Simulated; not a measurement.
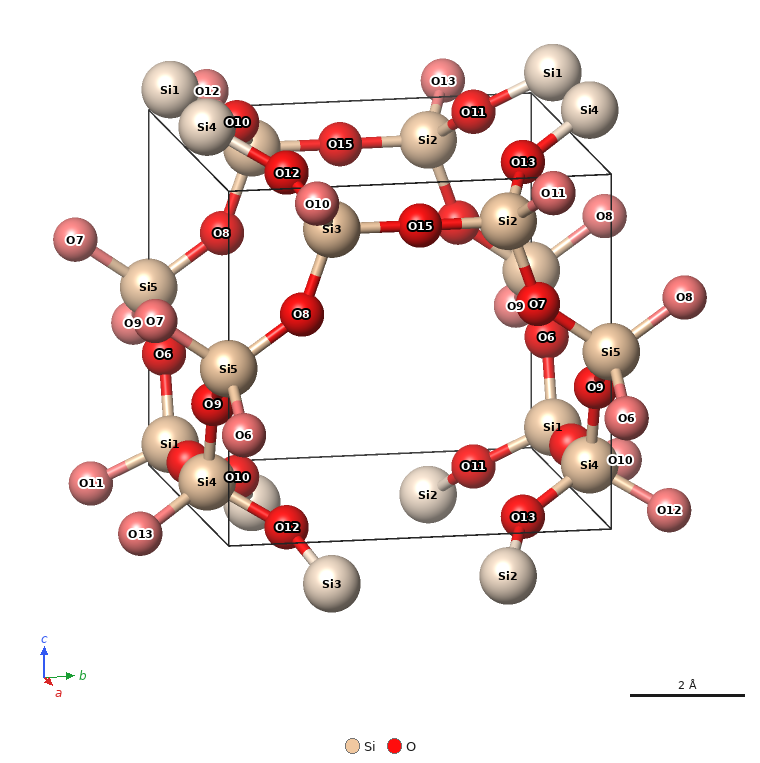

**Figure 1.** The structure as given in the input (ball-and-stick view of the cell of the calculation, seen slightly off an axis; neighbours outside the cell are drawn fainter; atoms are numbered from 1 in the order of the input). An atom can appear more than once, as a periodic image. Near neighbours in the periodic cell (some may lie outside the picture): Si has 4 O at 1.59 to 1.62 Å; O has 2 Si at 1.59 to 1.62 Å.

## Single-point calculation of SiO2

SiO2 (P-4m2, 15 atoms in the cell), computed with DFT r2SCAN, scalar-relativistic, plane waves, PAW, no spin polarisation.

The structure derives from a Materials Project entry. It belongs to a series of runs on one base structure; here: the database's cell and atoms. Figures and captions count atoms from 1; the log counts them from 0 in places.

## Output
```
Engine: dft, x86_64-unknown-linux-gnu
Pseudopotentials: kind: paw
Pseudopotential: Si, paw, valence charge 4, recommended cutoff 500 eV (meta_gga), Si.paw
Pseudopotential: O, paw, valence charge 6, recommended cutoff 500 eV (meta_gga), O.paw
Functional definition: r2SCAN
  parameter k0 = 0.174
  parameter k1 = 0.065
  parameter a1 = 4.9479
  exchange = r2scan_x(k0 = k0, k1 = k1, a1 = a1)
  correlation = r2scan_c
Crystal: 15 atoms, lattice volume = 306.598 Å³
Basis set: ecut = 500 eV, 7807 PW (Γ), exchange–correlation on 216×216×192 points (64 copies of the dense FFT grid, shifted against one another)
Bands: 55, of which v1, the nominal top of the filled ones, is band 40 counted from 1 (39 counted from 0)
Symmetry: 8 space group operations
Space group: P-4m2 (ITA 115), of the structure as read, at distance tolerance 6.7e-5 Å
k-points: 18 of 64 (time reversal used)
Non-local potential: Si, projectors of the file, l = 0: 2, l = 1: 2, l = 2: 2
Non-local potential: O, projectors of the file, l = 0: 2, l = 1: 2, l = 2: 1
PAW form: soft (Blöchl's): semilocal exchange-correlation on the pseudo side does not see the compensation charge
PAW frozen core: Si, regenerated for the run's functional (the file was generated under x = pbe(κ = 0.804, μ = 0.2195149727645171), c = pbe(β = 0.06672455060314922))
PAW frozen core: O, regenerated for the run's functional (the file was generated under x = pbe(κ = 0.804, μ = 0.2195149727645171), c = pbe(β = 0.06672455060314922))
PAW one-centre angular grid: Si, 302 points (default); XC on 160 Gauss nodes
PAW one-centre angular grid: O, 302 points (default); XC on 160 Gauss nodes
Initial density: superposition of atomic densities (neutral atoms: chi_scale 0, normalization atom), corrected by the library's trained network
Initial wavefunctions: pseudopotential atomic-orbital guess
Functional: x = r2scan, c = r2scan; τ floored in thin density (d = 2e-4 eV/Å³)
SCF iter   1: F=—  HF=-8899.514070 eV  |F-HF|=—  |Δ(HF+E_count)|=         —  Δρ=5.74e-3  dr2=1.01e-1  dr2_τ=1.32e0  ethr=1.77e-3  ⟨swp⟩=7.8  Hψ=5382  notcnv=0  defer=15
preconditioner: auto → Resta (q_TF=auto, 2.181 Å⁻¹)  ε∞=2.2  [insulator: Δε(μ)=6.553 eV  Ē_g=17.639 eV  σ=0.020 eV  W_gap=1.00  n_scr=56 (ndim 8)  ℏωp=19.0 eV  f_vac=0.430  D(μ)=0.00/eV (n_scr^D=0)  ε∞_Penn≈2.2  vacuum switching on, ρ_ref=2.3e-2 e/Å³]
SCF iter   2: F=—  HF=-8899.935749 eV  |F-HF|=—  |Δ(HF+E_count)|=   4.22e-1  Δρ=3.62e-3  dr2=2.36e-2  dr2_τ=2.51e-3  ethr=1.26e-4  ⟨swp⟩=3.6  Hψ=2132  notcnv=0  defer=158
SCF iter   3: F=—  HF=-8899.939609 eV  |F-HF|=—  |Δ(HF+E_count)|=   3.86e-3  Δρ=8.46e-4  dr2=1.65e-3  dr2_τ=3.75e-4  ethr=2.94e-5  ⟨swp⟩=4.0  Hψ=1676  notcnv=0  defer=158
SCF iter   4: F=—  HF=-8899.939754 eV  |F-HF|=—  |Δ(HF+E_count)|=   1.45e-4  Δρ=2.48e-4  dr2=1.18e-4  dr2_τ=2.70e-5  ethr=2.06e-6  ⟨swp⟩=3.8  Hψ=1763  notcnv=0  defer=158
SCF iter   5: F=—  HF=-8899.939742 eV  |F-HF|=—  |Δ(HF+E_count)|=   1.24e-5  Δρ=7.17e-5  dr2=6.42e-6  dr2_τ=1.29e-6  ethr=1.48e-7  ⟨swp⟩=2.0  Hψ=1504  notcnv=0  defer=158
SCF iter   6: F=—  HF=-8899.940022 eV  |F-HF|=—  |Δ(HF+E_count)|=   2.80e-4  Δρ=2.14e-5  dr2=1.28e-6  dr2_τ=8.12e-8  ethr=8.02e-9  ⟨swp⟩=2.0  Hψ=1557  notcnv=0  defer=158
SCF iter   7: F=-8899.940022 eV  HF=-8899.940022 eV  |F-HF|=3.19e-8  |Δ(HF+E_count)|=   2.56e-7  Δρ=3.56e-6  dr2=3.34e-8  dr2_τ=2.28e-9  ethr=1.25e-10  ⟨swp⟩=14.2  Hψ=6379  notcnv=0
SCF 1 converged in 7 iterations: F = -8899.940022 eV  dr2 = 3.34e-8
  greatest PAW one-centre occupation: 0.870 electrons in one spin orbital (limit 2), on the O atom at site 12 (counted from 0), in its partial waves of l = 0
```

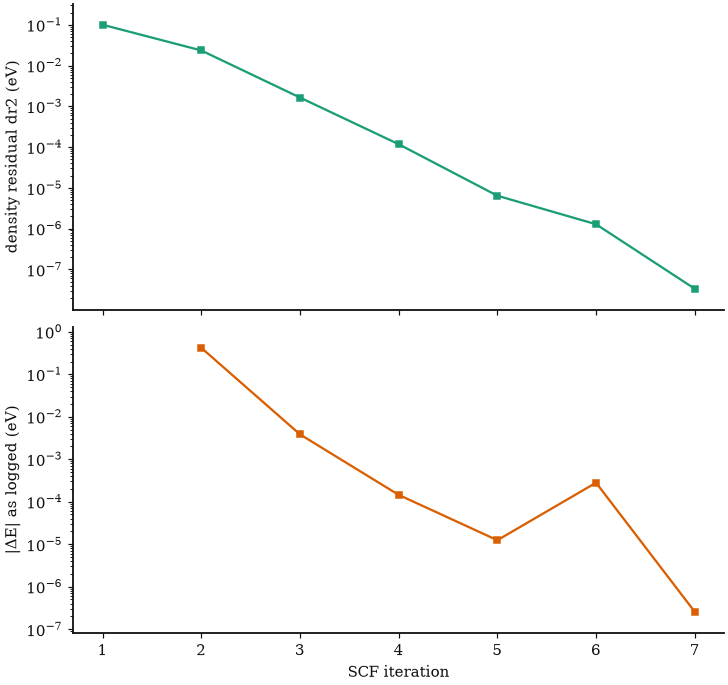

**Figure 2.** Convergence of the self-consistent field: density residual dr2 and size of the energy change against the SCF iteration. The residual falls at every step.

```
SCF converged after 7 iterations
Free energy (F): -8899.940022 eV
Harris-Foulkes:  -8899.940022 eV  (|F-HF|=3.19e-8)
Internal energy: -8899.940022 eV  (E = F + TS)
E sigma→0 (E₀):  -8899.940022 eV
Fermi energy:    1.511759 eV
--- Per-component energies (eV) ---
  E_band       = -720.885534
  E_kinetic    = 2026.192688
  E_local      = -8815.843062  (includes V_loc(G=0)·N_el)
  E_nonlocal   = 589.924834
  E_hartree    = 3558.638710
  E_xc         = -1000.024612
  E_vxc        = -1324.590661  (∫ρ·V_xc dr)
  E_paw        = -4209.648958  (= ΣΔE_a)
  E_vpaw       = -397.966838  (= ΣTr[D̂ρ^β])
  E_aug_tail   = 0.010559  (compensation charges beyond the density's cutoff)
  E_vtau       = 84.106494  (kinetic-family band-sum trace: ∫τ·v_τ [+ j·A + Jᵃ·Aᵃ] dr)
  E_ewald      = -1048.488605
  E_core_change = -0.701574  (= ΣΔE_core)
  E_smearing   = -0.000000  (= −TS)
  E_closure    = -0.000000  (closes the sum)
  Σ components = -8899.940022   (vs F -8899.940022, Δ=0.00e0)
--- Forces (eV/Å), atoms counted from 1 ---
  atom   1  Si    -0.09966619     0.00000000    -0.02322930
  atom   2  Si     0.00000000     0.09966619     0.02322930
  atom   3  Si     0.00000000    -0.09966619     0.02322930
  atom   4  Si     0.09966619     0.00000000    -0.02322930
  atom   5  Si     0.00000000     0.00000000     0.00000000
  atom   6  O      0.01440179     0.00000000     0.00702041
  atom   7  O     -0.00000000    -0.01440179    -0.00702041
  atom   8  O     -0.00000000     0.01440179    -0.00702041
  atom   9  O     -0.01440179     0.00000000     0.00702041
  atom  10  O      0.01530241     0.01530241     0.00000000
  atom  11  O      0.01530241    -0.01530241    -0.00000000
  atom  12  O     -0.01530241     0.01530241     0.00000000
  atom  13  O     -0.01530241    -0.01530241    -0.00000000
  atom  14  O     -0.00000000     0.00000000     0.00320268
  atom  15  O      0.00000000     0.00000000    -0.00320268
  max |Σ_I F_I| component: 4.68e-17 eV/Å
--- Stress (GPa, compression-positive) ---
        0.064962       0.000000       0.000000
        0.000000       0.064962       0.000000
        0.000000       0.000000       0.023065
  P = ⅓ Tr σ = 0.0510 GPa (0.510 kbar)
--- Band table (eV; the first three rows and the last of 18) ---
  k-point 0: bands = ["-22.2436", "-21.1779", "-21.0418", "-21.0049", "-21.0049", "-20.3470", "-20.2641", "-20.1207", "-20.1207", "-20.0822", "-10.1633", "-10.1633", "-9.7451", "-9.2566", "-7.2630", "-7.2630", "-7.0761", "-7.0737", "-7.0606", "-7.0606", "-5.8283", "-5.3873", "-4.3843", "-4.3843", "-4.2470", "-3.9358", "-3.8264", "-3.8264", "-3.7365", "-3.3915", "-3.3581", "-3.3321", "-3.3321", "-2.9228", "-2.9228", "-2.7950", "-2.6229", "-2.4476", "-2.4476", "-1.7426", "4.7180", "7.7874", "7.7917", "8.0248", "8.1626", "8.4394", "8.4394", "8.7373", "8.8487", "8.8581", "9.1402", "9.2147", "9.2147", "9.8565", "9.8565"]
  k-point 1: bands = ["-22.1715", "-21.4622", "-21.0014", "-21.0014", "-20.8570", "-20.3599", "-20.2135", "-20.1257", "-20.1257", "-20.0821", "-10.1428", "-10.1428", "-10.1326", "-8.7538", "-7.2495", "-7.2495", "-7.1423", "-7.0929", "-7.0885", "-7.0885", "-5.8771", "-5.2599", "-4.4764", "-4.4764", "-4.2576", "-4.0046", "-3.9056", "-3.8319", "-3.8319", "-3.4060", "-3.3170", "-3.3170", "-3.1264", "-2.9731", "-2.9731", "-2.7636", "-2.6216", "-2.2872", "-2.2872", "-1.9526", "5.0696", "7.1457", "7.7869", "8.1758", "8.2074", "8.4429", "8.4857", "8.4857", "8.9559", "8.9559", "9.0200", "9.0441", "9.6068", "9.6678", "9.6678"]
  k-point 2: bands = ["-22.0571", "-21.6804", "-20.9978", "-20.9978", "-20.7822", "-20.3672", "-20.1671", "-20.1307", "-20.1307", "-20.0821", "-10.3444", "-10.1220", "-10.1220", "-8.3957", "-7.2396", "-7.2294", "-7.2294", "-7.1236", "-7.1236", "-7.1094", "-5.9123", "-5.1229", "-4.5611", "-4.5611", "-4.2859", "-4.0765", "-4.0482", "-3.8354", "-3.8354", "-3.4529", "-3.3018", "-3.3018", "-3.0074", "-3.0074", "-2.7494", "-2.7384", "-2.6038", "-2.3162", "-2.1513", "-2.1513", "5.8271", "6.1725", "7.6943", "8.1112", "8.4032", "8.4032", "8.4985", "8.7471", "8.9592", "9.1187", "9.1187", "9.2300", "9.2336", "9.2336", "9.7065"]
  k-point 17: bands = ["-21.6452", "-21.5585", "-21.5585", "-21.5352", "-20.2643", "-20.2643", "-20.1598", "-20.1347", "-20.1347", "-20.0947", "-11.5148", "-9.1166", "-8.7609", "-8.5686", "-8.5686", "-7.4619", "-7.3000", "-7.3000", "-6.7966", "-6.6228", "-5.7044", "-4.9152", "-4.7312", "-4.7312", "-4.3496", "-4.1199", "-4.0682", "-3.8709", "-3.8709", "-3.5913", "-3.5913", "-3.3689", "-3.2909", "-3.0201", "-3.0201", "-2.7752", "-2.2447", "-2.0059", "-1.9055", "-1.9055", "7.3578", "7.3578", "7.3647", "7.3965", "7.5565", "7.5565", "7.6162", "7.9467", "8.3500", "8.8070", "8.8070", "9.1511", "9.1850", "10.6463", "10.8990"]
--- Löwdin populations: 15 sites ---
  site symbol       q [e]
     0     Si      2.1190
     1     Si      2.1190
     2     Si      2.1190
     3     Si      2.1190
     4     Si      2.1202
     5      O      6.8294
     6      O      6.8294
     7      O      6.8294
     8      O      6.8294
     9      O      6.8320
    10      O      6.8320
    11      O      6.8320
    12      O      6.8320
    13      O      6.8231
    14      O      6.8231
  spilling = 0.013906 (of n_electrons = 80.000000)
```

## File populations.tsv
```
# site	symbol	l	j	q
# orbitals = lowdin
# n_electrons = 80.000000
# spilling = 0.013906
0	Si	0_3S	-	0.658590
0	Si	1_3P	-	1.460381
1	Si	0_3S	-	0.658590
1	Si	1_3P	-	1.460381
2	Si	0_3S	-	0.658590
2	Si	1_3P	-	1.460381
3	Si	0_3S	-	0.658590
3	Si	1_3P	-	1.460381
4	Si	0_3S	-	0.659939
4	Si	1_3P	-	1.460218
5	O	0_2S	-	1.608382
5	O	1_2P	-	5.220973
6	O	0_2S	-	1.608382
6	O	1_2P	-	5.220973
7	O	0_2S	-	1.608382
7	O	1_2P	-	5.220973
8	O	0_2S	-	1.608382
8	O	1_2P	-	5.220973
9	O	0_2S	-	1.616749
9	O	1_2P	-	5.215203
10	O	0_2S	-	1.616749
10	O	1_2P	-	5.215203
11	O	0_2S	-	1.616749
11	O	1_2P	-	5.215203
12	O	0_2S	-	1.616749
12	O	1_2P	-	5.215203
13	O	0_2S	-	1.573601
13	O	1_2P	-	5.249525
14	O	0_2S	-	1.573601
14	O	1_2P	-	5.249525
```

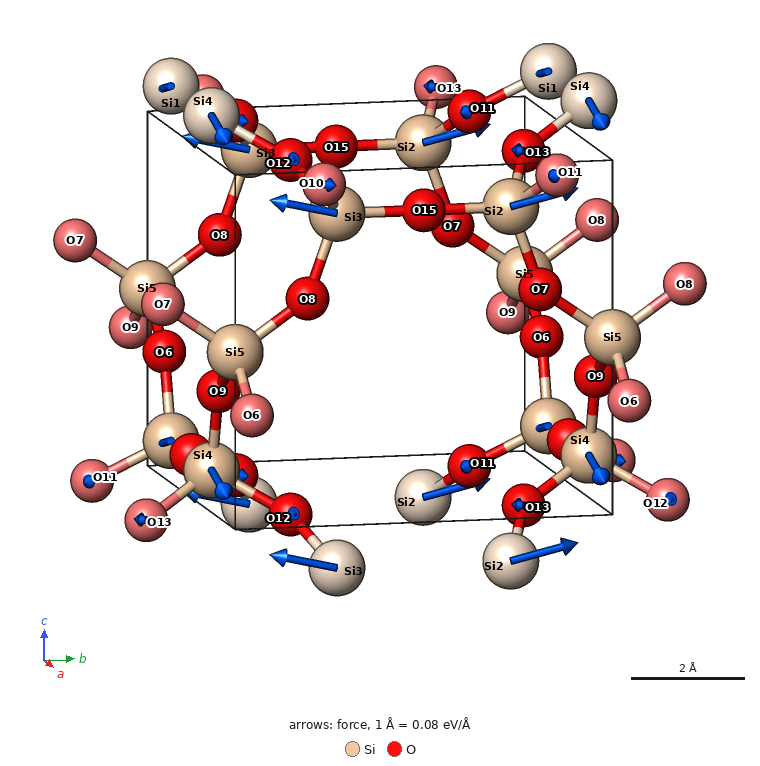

**Figure 3.** Forces on the atoms as blue arrows (ball-and-stick view of the cell of the calculation, seen slightly off an axis; neighbours outside the cell are drawn fainter; atoms are numbered from 1 in the order of the input); the smallest are left out. The largest act on Si1, Si2, Si3, Si4 (0.10 eV/Å). The geometry is not a stationary point of this energy.

This output came from the following input.

## Input file
```yaml
crystal:
  lattice:
    - [6.91141994, 0.0, 0.0]
    - [0.0, 6.91141994, 0.0]
    - [0.0, 0.0, 6.41851438]
  atoms:
    - { symbol: Si, position: [0.26963233, 0.0, 0.11936938] }
    - { symbol: Si, position: [0.0, 0.73036767, 0.88063062] }
    - { symbol: Si, position: [0.0, 0.26963233, 0.88063062] }
    - { symbol: Si, position: [0.73036767, 0.0, 0.11936938] }
    - { symbol: Si, position: [0.0, 0.0, 0.5] }
    - { symbol: O, position: [0.19170935, 0.0, 0.35642564] }
    - { symbol: O, position: [0.0, 0.80829065, 0.64357436] }
    - { symbol: O, position: [0.0, 0.19170935, 0.64357436] }
    - { symbol: O, position: [0.80829065, 0.0, 0.35642564] }
    - { symbol: O, position: [0.19112067, 0.19112067, 0.0] }
    - { symbol: O, position: [0.19112067, 0.80887933, 0.0] }
    - { symbol: O, position: [0.80887933, 0.19112067, 0.0] }
    - { symbol: O, position: [0.80887933, 0.80887933, 0.0] }
    - { symbol: O, position: [0.5, 0.0, 0.12049956] }
    - { symbol: O, position: [0.0, 0.5, 0.87950044] }
basis:
  ecutwfc: 500
kpoints:
  mp_grid: { grid: [4, 4, 4] }
hamiltonian:
  xc: r2scan
scf:
  occupations: { method: gaussian, width: 0.02 }
output:
  forces: true
  stress: true
  eigenvalues: true
  populations: true
```

Launch command:
```bash
dft run input.yaml --threads 4 --pin off --max-ram 10240MiB --backend cpu --events-out ev --progress --plain --runs-dir out
```

## Key numbers

| quantity | value |
| --- | --- |
| outcome | converged |
| space group (tolerance 0.01 Å) | P-4m2 (115) |
| electrons treated | 80 |
| free energy | −8899.9400 eV |
| Fermi energy | 1.512 eV |
| gap on the k-point mesh | 6.41 eV |
| pressure | 0.05 GPa |
| largest force (length of the vector) | 0.102 eV/Å |
| hardware | 4 threads of Oxide Virtual Turin-like (Zen 5), 32 GiB of memory available, shared host |
| wall time | 12 s (CPU time 44 s) |
| peak memory | 1.3 GiB |
